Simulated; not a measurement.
# Relaxation around an O interstitial in ZnS

An O interstitial in ZnS, a crystal with space group F4̄3m: charge state −2, in a supercell of 55 atoms. The atoms were relaxed with r²SCAN.

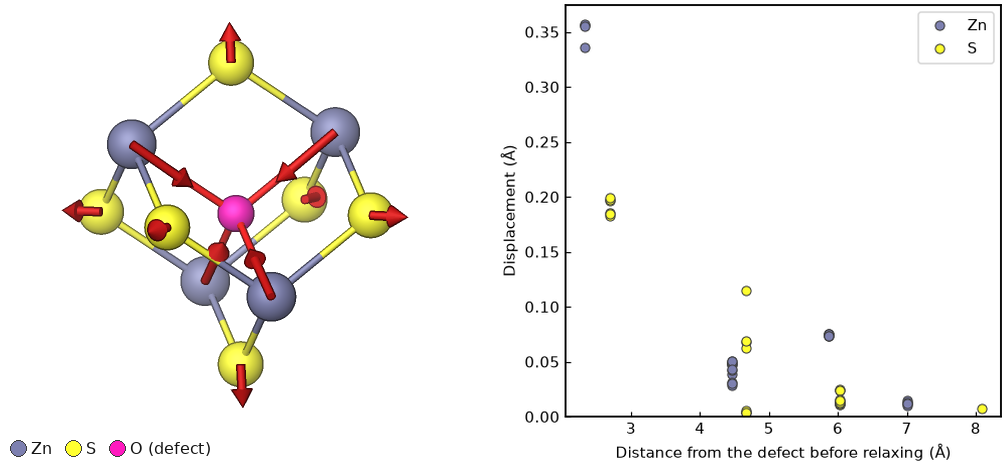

Left: the surroundings of the defect before relaxing, with arrows 4 times as long as the displacements. Right: how far each other atom moves.

The nearest neighbours of the O atom are four Zn. Their distance from it shrinks from 2.33 to 1.98 Å on average. The largest displacement of another atom is 0.36 Å; beyond 5.7 Å, half the shortest distance between a defect and its periodic image, no atom moves by more than 0.08 Å.

The run (relaxation of atoms, r2SCAN, Zn27S27O, 55 atoms, charge -2, k-mesh 1×1×1, cutoff 500 eV) took 3.1 min on 4 threads of Arm Neoverse V2, shared host.
